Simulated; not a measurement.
# MgTl(100) (Pm-3m bulk, 9 atomic planes (those closer than 0.6 Å count as one), 14 Å, Tl-terminated, slab composition Tl5Mg4): simulated STM

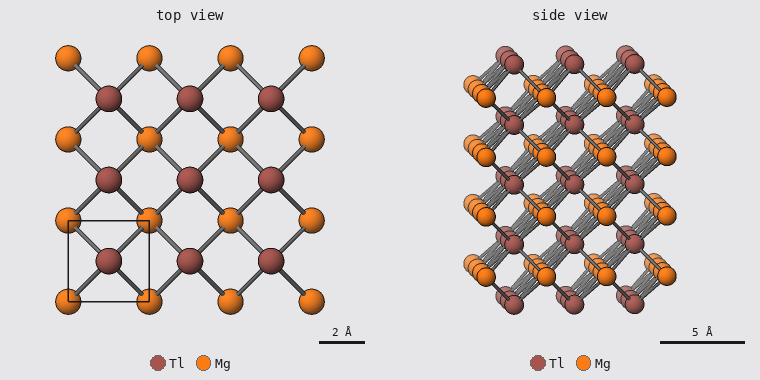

The relaxed structure from above and from the side.

Method: DFT PBEsol, scalar-relativistic, plane waves, PAW. Cutoff 420 eV, 14 × 14 k-points, Gaussian smearing 0.1 eV, dipole correction. The slab is a cut without reconstruction beyond its cell, at the source's lattice constants, with its lower half held fixed and the rest relaxed. No spin polarisation. Spin–orbit coupling is left out; with Tl it can shift levels and gaps. The run couldn't confirm all of its levels under its output density. The run warns that the functional's potential is rough in the thin density of the vacuum, where the tip is; weak contrasts and barriers may feel it.

Images follow the Tersoff–Hamann model: the current is the local density of the sample's states between the Fermi level and the bias, at the tip's centre. Bias windows are sharp sums over the levels of the k mesh.

The calculation's input:

```yaml
crystal:
  lattice:
    - [3.635, 0.0, 0.0]
    - [0.0, 3.635, 0.0]
    - [0.0, 0.0, 32.5399998364]
  atoms:
    - { symbol: Tl, position: [0.5, 0.5, 0.2765826689] }
    - { symbol: Mg, position: [0.0, 0.0, 0.3324369992] }
    - { symbol: Tl, position: [0.5, 0.5, 0.3882913294] }
    - { symbol: Mg, position: [0.0, 0.0, 0.4441456697] }
    - { symbol: Tl, position: [0.5, 0.5, 0.4992574503] }
    - { symbol: Mg, position: [0.0, 0.0, 0.5543983402] }
    - { symbol: Tl, position: [0.5, 0.5, 0.6101147955] }
    - { symbol: Mg, position: [0.0, 0.0, 0.664298888] }
    - { symbol: Tl, position: [0.5, 0.5, 0.7221314366] }
basis:
  ecutwfc: 420
  fft_grid_basis: typed
kpoints:
  mp_grid: { grid: [14, 14, 1] }
hamiltonian:
  xc: pbesol
scf:
  occupations: { method: gaussian, width: 0.1 }
output:
  forces: true
  eigenvalues: true
  band_densities:
    - { e_range: [-2.0, -1.0] }
    - { e_range: [-1.0, -0.5] }
    - { e_range: [-0.5, -0.25] }
    - { e_range: [-0.25, 0.0] }
    - { e_range: [0.0, 0.25] }
    - { e_range: [0.25, 0.5] }
    - { e_range: [0.5, 1.0] }
    - { e_range: [1.0, 1.5] }
  band_residual_tolerance: 1.0e-05
  write_potential: true
  elf: true
  write_density: true
  volumetric_format: npy
efield:
  axis: 3
  dipole_correction: true
  ramp_width: 0.04
checkpoint:
  read: start.run
  write: ck
  compress: false
  write_wavefunctions: false
  write_every: 100000
```

Command:

```sh
dft run input.yaml --threads 1 --pin off --max-ram 2211MiB --backend cpu --events-out ev --progress --plain --runs-dir out
```

Cost without the relaxation before it: 2.4 min on 1 thread of Arm Neoverse V2, with other jobs on the host, peak memory 0.92 GiB.

## 1. One image

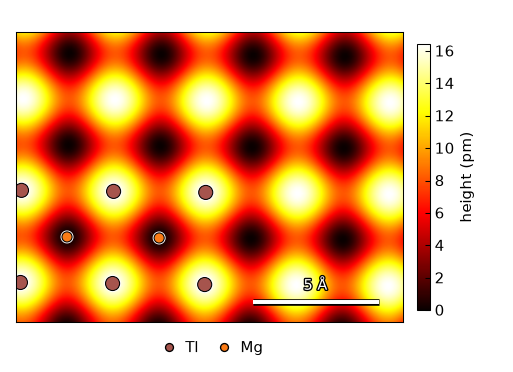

Constant-current image at a set point of 3.8 × 10⁻⁵ e/Å³ of this surface, sample bias +1.00 V. The atoms seen from above are drawn over one corner (deeper ones smaller).

Question: What lies under the maxima and minima of this image?

Answer: The brightest spots lie over the top Tl atoms; the darkest points are over the sites above the Mg atoms 1.9 Å below the top plane. The corrugation is 16 pm at a mean tip height of 4.5 Å.

## 2. Approach curves

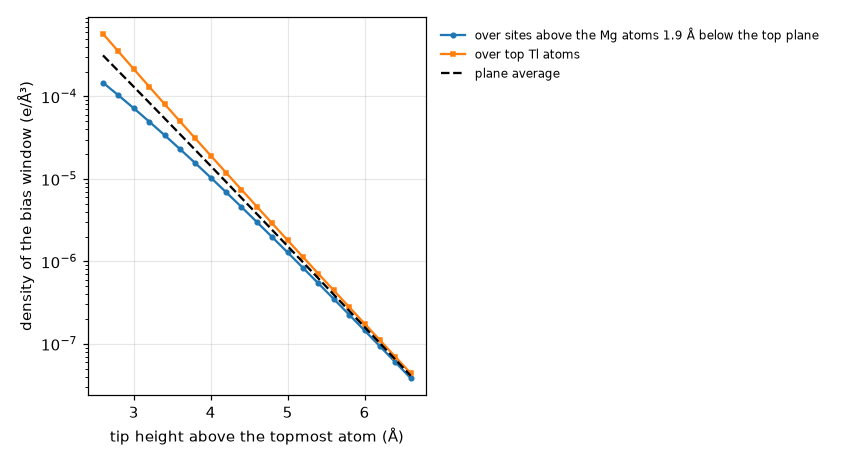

Approach curves over this surface at a sample bias of −0.50 V.

Question: Estimate the decay constant and the apparent barrier, and compare with the vacuum level, which the run puts 3.82 eV above zero bias.

Answer: Near 4 Å the plane average falls as exp(−2.23 z/Å), a factor of 9.3 per ångström, which gives an apparent barrier of 4.7 eV (0.952 eV Å² times the slope squared). The apparent barrier is above 3.82 eV. At 4 Å the 0.25 eV of states nearest the highest filled state carry 45 % of the density. The value exceeds even the 4.32 eV between the vacuum level and the deepest states of the window, so their depth alone doesn't explain it. States away from the zone centre decay faster, since their momentum along the surface adds to the barrier, and that may account for the rest.

## 3. States by depth

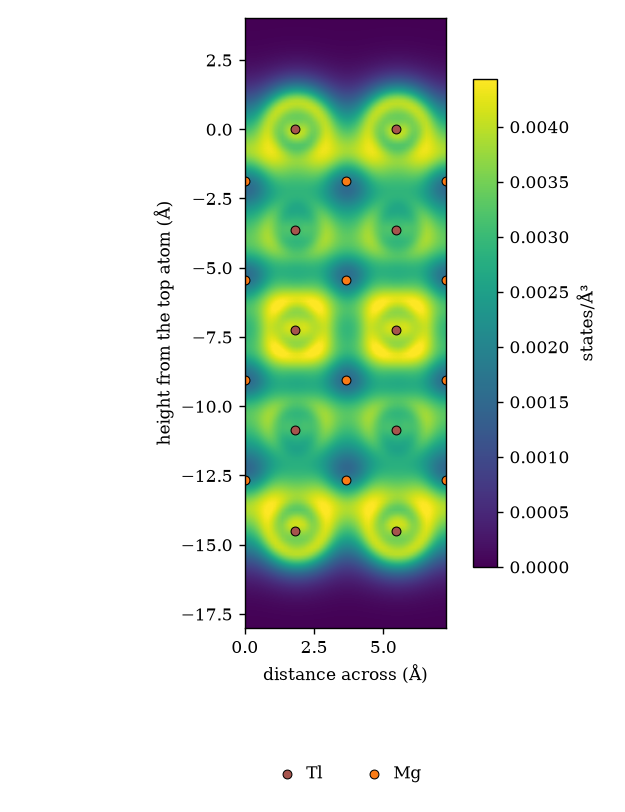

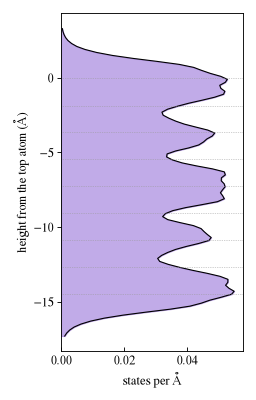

Density of all states between −0.25 and 0.00 eV (zero: the Fermi level) of this surface: side view, averaged along the second cell vector, and the full density summed over planes, the part near the nuclei included (dotted lines mark the atomic planes).

The first picture shows the smooth PAW orbitals' density alone; the shares below count all of it.

Question: How is this energy window spread over the atomic planes?

Answer: The window holds 0.77 states per cell. Shares by plane (space cut midway between planes), top to bottom: Tl 15 %, Mg 9 %, Tl 10 %, Mg 10 %, Tl 12 %, Mg 10 %, Tl 10 %, Mg 10 %, Tl 15 %; the outer planes' shares include the vacuum, and density in a gap between layers is shared out between the planes on either side. The outer planes of both faces hold more than their share.
